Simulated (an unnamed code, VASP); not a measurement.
# CdSe in two plane-wave programs, part 2 of 2

Wanted: the spread between two codes on one cell, functional and k mesh.

VASP 6.6.1 and the unnamed code.

So far: Set-up; VASP: band structure, r2SCAN0.

## Step 3: unnamed code: band structure, r2SCAN0

Level of this step: the unnamed code beside VASP: Kohn-Sham DFT, plane waves, r2SCAN0 (unnamed code).

The unnamed code runs on its default PAW (the set named soft_2) files.

The same cell, functional, mesh and smearing now go to the unnamed code, which takes its cutoff from its data sets.

Contents of input.yaml:

```yaml
crystal:
  lattice:
    - [0.0, 3.0702711986, 3.0702711986]
    - [3.0702711986, 0.0, 3.0702711986]
    - [3.0702711986, 3.0702711986, 0.0]
  atoms:
    - { symbol: Cd, position: [0.0, 0.0, 0.0] }
    - { symbol: Se, position: [0.75, 0.75, 0.75] }
hamiltonian:
  xc: r2scan0
  pseudopotentials: { kind: paw }
kpoints:
  mp_grid: { grid: [4, 4, 4] }
  band_path:
    path:
      - [0.0, 0.0, 0.0]
      - [0.5, 0.0, 0.5]
      - [0.5, 0.2, 0.7]
      - [0.4, 0.35, 0.75]
      - [0.15, 0.15, 0.3]
      - [0.2, 0.2, 0.2]
      - [0.55, 0.4, 0.55]
      - [0.6, 0.25, 0.65]
      - [0.5, 0.25, 0.75]
      - [0.5, 0.5, 0.5]
      - [0.375, 0.375, 0.75]
      - [0.5, 0.0, 0.5]
    npoints: 1
scf:
  occupations: { method: gaussian, width: 0.02 }
  n_extra_bands: 7
output:
  forces: true
  stress: true
  eigenvalues: true
  write_density: true
  write_potential: true
  elf: true
  volumetric_format: npy
```

Run with:

```console
> dft run input.yaml --threads 4 --pin off --max-ram 9216MiB --backend cpu --events-out ev --progress --plain --runs-dir out
```

Numbers of over 12 decimals in the logs are rounded to 6 here.

Output:

```text
Warning: output.stress: scf.convergence.dr2_threshold = 1e-7 eV (the SCF's general default) is looser than the 2e-10 eV advised for a printed stress (1e-10 eV for each atom of the cell: 2). What an SCF threshold leaves in a stress goes as its square root, and in the free energy as the threshold itself, and one threshold admits the most on a small cell: [figures from the program's tests cut] Set scf.convergence.dr2_threshold to 2e-10 eV or tighter. The threshold is an SCF's pass mark: one that does not reach it within its budget of iterations ends unconverged, or closes short of it on a stop that the run arms, and scf.convergence.dr2_threshold's page says what that costs each kind of run
Warning: output.stress: scf.exx.energy_threshold = 1e-6 eV is looser than the 2e-8 eV advised for a stress under a hybrid functional (1e-8 eV for each atom of the cell: 2). Every SCF of the exchange loop can meet its threshold on dr2 while the loop round them stops early: no threshold on dr2 bounds what that leaves in the stress. Set scf.exx.energy_threshold to 2e-8 eV or tighter. The threshold is the loop's pass mark: a loop that does not reach it within its budget of cycles ends unconverged, and scf.exx.energy_threshold's page has the law
scf.n_extra_bands = 7 over 18 filled bands (N_el = 36.0): the run solves 25 bands
Engine: dft, aarch64-unknown-linux-gnu
Pseudopotentials: kind: paw
Pseudopotential: Cd, paw, valence charge 20, recommended cutoff 500 eV (meta_gga), Cd.paw
Pseudopotential: Se, paw, valence charge 16, recommended cutoff 500 eV (meta_gga), Se.paw
Functional definition: r2SCAN0
  parameter a = 0.25
  parameter k0 = 0.174
  parameter k1 = 0.065
  parameter a1 = 4.9479
  exchange = (1 - a)*r2scan_x(k0 = k0, k1 = k1, a1 = a1) + a*exact_x
  correlation = r2scan_c
Crystal: 2 atoms, lattice volume = 57.884 Å³
Basis set: ecut = 500 eV, 1459 PW (Γ), exchange–correlation on 128×128×128 points (64 copies of the dense FFT grid, shifted against one another)
Bands: 25, of which v1, the nominal top of the filled ones, is band 18 counted from 1 (17 counted from 0)
Symmetry: 24 space group operations
Space group: F-43m (ITA 216), of the structure as read, at distance tolerance 3.9e-5 Å
k-points: 8 of 64 (time reversal used)
Non-local potential: Cd, projectors of the file, l = 0: 3, l = 1: 2, l = 2: 2, l = 3: 1
Non-local potential: Se, projectors of the file, l = 0: 2, l = 1: 2, l = 2: 3, l = 3: 1
PAW form: soft (Blöchl's): semilocal exchange-correlation on the pseudo side does not see the compensation charge
PAW frozen core: Cd, regenerated for the run's functional, and the local potential with it (the file was generated under x = pbe(κ = 0.804, μ = 0.219515), c = pbe(β = 0.066725))
PAW frozen core: Se, regenerated for the run's functional, and the local potential with it (the file was generated under x = pbe(κ = 0.804, μ = 0.219515), c = pbe(β = 0.066725))
PAW one-centre angular grid: Cd, 590 points (default); XC on 160 Gauss nodes
PAW one-centre angular grid: Se, 590 points (default); XC on 160 Gauss nodes
Initial density: superposition of atomic densities (neutral atoms: chi_scale 0, normalization atom), corrected by the library's trained network
Initial wavefunctions: pseudopotential atomic-orbital guess
Functional: x = r2scan, c = r2scan; τ floored in thin density (d = 2e-4 eV/Å³), warm-up for x = 0.75 r2scan + 0.25 exact, c = r2scan; τ floored in thin density (d = 2e-4 eV/Å³)
SCF iter   1: F=—  HF=-13747.787978 eV  |F-HF|=—  |Δ(HF+E_count)|=         —  Δρ=5.43e-3  dr2=1.19e-2  dr2_τ=1.61e-2  ethr=1.77e-3  ⟨swp⟩=11.9  Hψ=895  notcnv=0
preconditioner: auto → none  [insulator: Δε(μ)=1.037 eV  Ē_g=15.119 eV  σ=0.020 eV  W_gap=1.00  n_scr=14 (ndim 8)  ℏωp=20.7 eV  f_vac=0.216  D(μ)=0.00/eV (n_scr^D=0)]
SCF iter   2: F=—  HF=-13747.795380 eV  |F-HF|=—  |Δ(HF+E_count)|=   7.40e-3  Δρ=2.58e-3  dr2=1.54e-3  dr2_τ=4.57e-4  ethr=3.30e-5  ⟨swp⟩=5.6  Hψ=536  notcnv=0  defer=4
SCF iter   3: F=—  HF=-13747.796270 eV  |F-HF|=—  |Δ(HF+E_count)|=   8.90e-4  Δρ=9.45e-4  dr2=2.70e-4  dr2_τ=3.83e-5  ethr=4.27e-6  ⟨swp⟩=2.8  Hψ=405  notcnv=0  defer=2
iter 4 solved again at ethr=4.88e-8 eV; its pass at ethr=7.51e-7 eV (dr2=1.76e-5 eV) is discarded
SCF iter   4: F=-13747.796386 eV  HF=-13747.796400 eV  |F-HF|=1.38e-5  |Δ(HF+E_count)|=   1.30e-4  Δρ=1.96e-4  dr2=1.75e-5  dr2_τ=7.70e-7  ethr=4.88e-8  ⟨swp⟩=2.5  Hψ=861  notcnv=0  defer=2
SCF 1 stopped early in 4 iterations: F = -13747.796386 eV  dr2 = 1.75e-5
  greatest PAW one-centre occupation: 1.002 electrons in one spin orbital (limit 2), on the Cd atom at site 0 (counted from 0), in its partial waves of l = 1
Initial density: handed on by an earlier stage of this run
Initial wavefunctions: those handed on with the density
Functional: x = 0.75 r2scan + 0.25 exact, c = r2scan; τ floored in thin density (d = 2e-4 eV/Å³)
Frozen-core exchange: fock
SCF iter   1: F=—  HF=-13746.931686 eV  |F-HF|=—  |Δ(HF+E_count)|=         —  Δρ=3.55e-3  dr2=4.90e-3  dr2_τ=8.05e-4  ethr=4.85e-7  ⟨swp⟩=7.6  Hψ=950  notcnv=0
preconditioner: auto → none  [insulator: Δε(μ)=2.357 eV  Ē_g=17.587 eV  σ=0.020 eV  W_gap=1.00  n_scr=14 (ndim 8)  ℏωp=20.7 eV  f_vac=0.216  D(μ)=0.00/eV (n_scr^D=0)]
SCF iter   2: F=—  HF=-13746.929529 eV  |F-HF|=—  |Δ(HF+E_count)|=   2.16e-3  Δρ=9.51e-4  dr2=8.30e-4  dr2_τ=7.31e-6  ethr=4.85e-7  ⟨swp⟩=4.0  Hψ=658  notcnv=0
SCF iter   3: F=—  HF=-13746.934754 eV  |F-HF|=—  |Δ(HF+E_count)|=   5.22e-3  Δρ=6.58e-4  dr2=1.64e-4  dr2_τ=3.15e-6  ethr=4.85e-7  ⟨swp⟩=4.2  Hψ=620  notcnv=0
SCF iter   4: F=—  HF=-13746.934743 eV  |F-HF|=—  |Δ(HF+E_count)|=   1.02e-5  Δρ=1.64e-4  dr2=2.86e-5  dr2_τ=3.89e-7  ethr=4.11e-7  ⟨swp⟩=3.0  Hψ=394  notcnv=0
SCF iter   5: F=—  HF=-13746.934874 eV  |F-HF|=—  |Δ(HF+E_count)|=   1.31e-4  Δρ=1.37e-4  dr2=9.90e-6  dr2_τ=4.98e-8  ethr=1.71e-8  ⟨swp⟩=4.4  Hψ=522  notcnv=0  defer=2
SCF iter   6: F=-13746.934872 eV  HF=-13746.934872 eV  |F-HF|=2.42e-7  |Δ(HF+E_count)|=   2.29e-6  Δρ=2.69e-5  dr2=1.66e-6  dr2_τ=1.06e-8  ethr=1.71e-8  ⟨swp⟩=3.0  Hψ=442  notcnv=0
SCF 2 stopped early in 6 iterations: F = -13746.934872 eV  dr2 = 1.66e-6
hybrid outer 1: dexx = +6.076e-3 eV, tail = 2.72e-5 eV
Frozen-core exchange: fock
SCF iter   1: F=—  HF=-13746.935039 eV  |F-HF|=—  |Δ(HF+E_count)|=         —  Δρ=4.05e-5  dr2=3.43e-7  dr2_τ=2.70e-7  ethr=3.77e-7  ⟨swp⟩=5.8  Hψ=478  notcnv=0
preconditioner: auto → none  [insulator: Δε(μ)=2.421 eV  Ē_g=17.549 eV  σ=0.020 eV  W_gap=1.00  n_scr=14 (ndim 8)  ℏωp=20.7 eV  f_vac=0.216  D(μ)=0.00/eV (n_scr^D=0)]
SCF iter   2: F=—  HF=-13746.935039 eV  |F-HF|=—  |Δ(HF+E_count)|=   3.07e-7  Δρ=1.10e-5  dr2=8.85e-8  dr2_τ=8.66e-9  ethr=7.81e-10  ⟨swp⟩=4.0  Hψ=596  notcnv=0
SCF iter   3: F=—  HF=-13746.935039 eV  |F-HF|=—  |Δ(HF+E_count)|=   3.17e-7  Δρ=4.13e-6  dr2=2.20e-8  dr2_τ=1.39e-9  ethr=6.72e-11  ⟨swp⟩=3.8  Hψ=538  notcnv=0  defer=3
SCF iter   4: F=-13746.935039 eV  HF=-13746.935039 eV  |F-HF|=8.28e-10  |Δ(HF+E_count)|=   7.31e-9  Δρ=1.40e-6  dr2=2.16e-9  dr2_τ=7.69e-11  ethr=4.43e-11  ⟨swp⟩=3.2  Hψ=429  notcnv=0  defer=2
SCF 3 converged in 4 iterations: F = -13746.935039 eV  dr2 = 2.16e-9
  Residual-converged pass: ⟨swp⟩=2.5  Hψ=346  notcnv=0  max |occ|·‖R‖ = 2.3e-6 eV (tolerance 2.4e-6 eV)  dr2=2.15e-9  dr2_τ=7.76e-11  dr2_onsite=5.26e-10  max |Δocc| = 0.0e0
hybrid outer 2: dexx = +4.544e-7 eV, tail = 2.76e-8 eV, Δε = 2.28e-3 eV (about 9.91e-5 eV left of the loop's levels)
NSCF: frozen V_eff on 12 k-points
hybrid SCF converged: 2 outer / 10 inner (+4 warm-up), last move |dexx| = 4.54e-7 eV, tail = 2.76e-8 eV
Stability not checked: this state was not tested for a lower state beside it, because the functional holds exact exchange (a hybrid, or Hartree-Fock), whose exchange loop this test does not read (fock_operator; see scf.lower_state_search)
Free energy (F): -13746.935040 eV
Frozen-core exchange: fock
Harris-Foulkes:  -13746.935040 eV  (|F-HF|=8.28e-10)
Internal energy: -13746.935040 eV  (E = F + TS)
E sigma→0 (E₀):  -13746.935040 eV
Fermi energy:    7.167754 eV
--- Per-component energies (eV) ---
  E_band       = -1048.286254
  E_kinetic    = 624.765250
  E_local      = -6448.501118  (includes V_loc(G=0)·N_el)
  E_nonlocal   = -561.212654
  E_hartree    = 3066.242897
  E_xc         = -206.268476
  E_vxc        = -267.637226  (∫ρ·V_xc dr)
  E_exx        = -171.725355  (= α·E_x^exact, valence–valence)
  E_paw        = -5918.725843  (= ΣΔE_a)
  E_vpaw       = -199.931488  (= ΣTr[D̂ρ^β])
  E_aug_tail   = -0.000203  (compensation charges beyond the density's cutoff)
  E_vtau       = 15.194674  (kinetic-family band-sum trace: ∫τ·v_τ [+ j·A + Jᵃ·Aᵃ] dr)
  E_ewald      = -4128.286353
  E_core_change = -3.223185  (= ΣΔE_core)
  E_smearing   = -0.000000  (= −TS)
  E_closure    = -0.000000  (closes the sum)
  Σ components = -13746.935040   (vs F -13746.935040, Δ=-1.82e-12)
--- Forces (eV/Å), atoms counted from 1 ---
  atom   1  Cd    -0.00000000     0.00000000    -0.00000000
  atom   2  Se     0.00000000    -0.00000000     0.00000000
  max |Σ_I F_I| component: 6.01e-17 eV/Å
--- Stress (GPa, compression-positive) ---
       -0.659424      -0.000000      -0.000000
        0.000000      -0.659424       0.000000
       -0.000000       0.000000      -0.659424
  P = ⅓ Tr σ = -0.6594 GPa (-6.594 kbar)
--- Band table (eV; the first three rows and the last of 8) ---
  k-point 0: bands = [... 14 lower, -3.0694, 5.9572, 5.9572, 5.9572, 8.3782, 13.9910, 13.9910, 13.9910, ... 3 higher]
  k-point 1: bands = [... 14 lower, -3.0679, 3.2332, 5.5472, 5.5472, 10.1231, 13.8755, 14.5159, 14.5159, ... 3 higher]
  k-point 2: bands = [... 14 lower, -2.7433, 1.3723, 5.1842, 5.1842, 10.2658, 14.4307, 14.4307, 15.2725, ... 3 higher]
  k-point 7: bands = [... 14 lower, -2.5436, 1.8513, 3.5902, 3.6998, 12.8987, 13.1071, 14.5407, 15.4448, ... 3 higher]
```

It took 26 s on 4 threads of Arm Neoverse V2, shared host; peak memory 1 GiB; 95 s of CPU time.

In the SCF lines HF is the Harris–Foulkes energy and dr2 the Hartree energy of the density residual, in eV; the loop may stop once dr2 is under the threshold and the program's other checks hold. Hψ counts applications of the Hamiltonian.

## Step 4: Side by side

Known differences besides the PAW data sets themselves: exact exchange at q = 0 is treated differently, which shows on coarse meshes; VASP keeps PBE cores, the unnamed code makes them for the functional; the data sets hold 36 valence electrons in the unnamed code (default PAW (the set named soft_2) files) and 18 in VASP; the cutoff is 500 eV in the unnamed code and 400 eV in VASP; VASP takes a coarser grid for exact exchange (PRECFOCK = Fast). Total energies have different zeros and are not compared.

The two programs side by side:

```
                     quantity  unnamed  VASP  difference
gap over the path points (eV)   2.421  2.431      -0.010
```

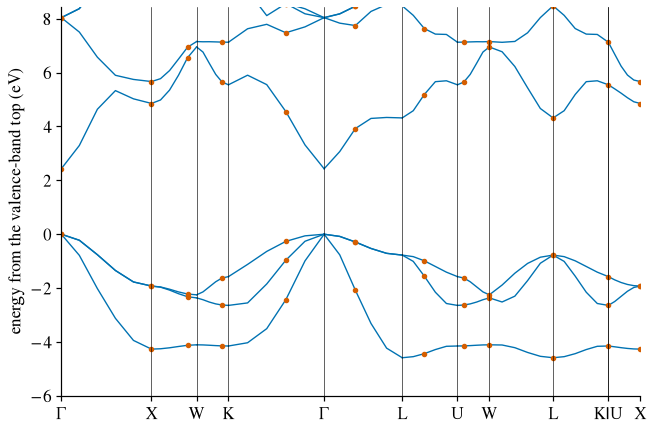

Bands from VASP (lines) and levels from the unnamed code (dots). Dots without a line are higher empty bands that the VASP plot leaves out.

Levels at points of the path, from each program's valence-band top (eV; 4 filled, then empty):

```
k (reciprocal lattice)                                  unnamed                                     VASP
     0.000 0.000 0.000      -9.03 0.00 0.00 0.00 2.42 8.03 8.03      -8.93 0.00 0.00 0.00 2.43 8.04 8.04
     0.500 0.000 0.500  -8.61 -4.27 -1.92 -1.92 4.84 5.66 11.23  -8.53 -4.27 -1.93 -1.93 4.86 5.67 11.27
     0.500 0.200 0.700   -8.51 -4.12 -2.32 -2.23 6.55 6.94 9.08   -8.43 -4.12 -2.32 -2.22 6.56 6.94 9.09
     0.400 0.350 0.750  -8.54 -4.15 -2.63 -1.62 5.64 7.12 10.05  -8.45 -4.15 -2.63 -1.63 5.65 7.13 10.07
     0.150 0.150 0.300   -9.01 -2.43 -0.97 -0.27 4.55 7.47 8.55   -8.92 -2.43 -0.96 -0.27 4.55 7.48 8.56
     0.200 0.200 0.200   -9.03 -2.08 -0.29 -0.29 3.92 7.73 8.46   -8.93 -2.08 -0.29 -0.29 3.92 7.75 8.47
     0.550 0.400 0.550   -8.65 -4.43 -1.56 -0.99 5.18 7.62 9.02   -8.57 -4.44 -1.56 -0.99 5.19 7.64 9.03
     0.600 0.250 0.650  -8.54 -4.15 -2.63 -1.62 5.64 7.12 10.05  -8.45 -4.15 -2.63 -1.63 5.65 7.13 10.07
     0.500 0.250 0.750   -8.50 -4.11 -2.37 -2.26 6.94 7.15 8.58   -8.42 -4.11 -2.36 -2.25 6.95 7.15 8.59
     0.500 0.500 0.500   -8.70 -4.58 -0.77 -0.77 4.31 8.47 8.47   -8.62 -4.59 -0.78 -0.78 4.32 8.48 8.48
```

Among the levels compared (up to four filled and three empty ones at each point), filled levels agree within 92 meV and empty ones within 36 meV.

## Step 5: Results

```json
{
  "difference in gap over the path points (band structure, r2SCAN0)": "-0.0096 eV"
}
```

**Reading.** The difference in gap over the path points is -0.0096 eV (band structure, r2SCAN0), within the 0.08 eV picked in this series as the mark of a large difference. How closely two codes agree says nothing of how well the functional describes the real material.

[Lines on the potential files, build, host, timing and source positions are cut from VASP's logs without a mark.]

[Logs are printed without paths, hosts, clocks, repeated set-up lines and the standing remarks that a program may print on its own settings, such as how far it seeks lower states.]

[Hosts, paths, dates, database ids (printed as entryN), source tags and the programs' standing remarks are cut or masked in the printed files.]
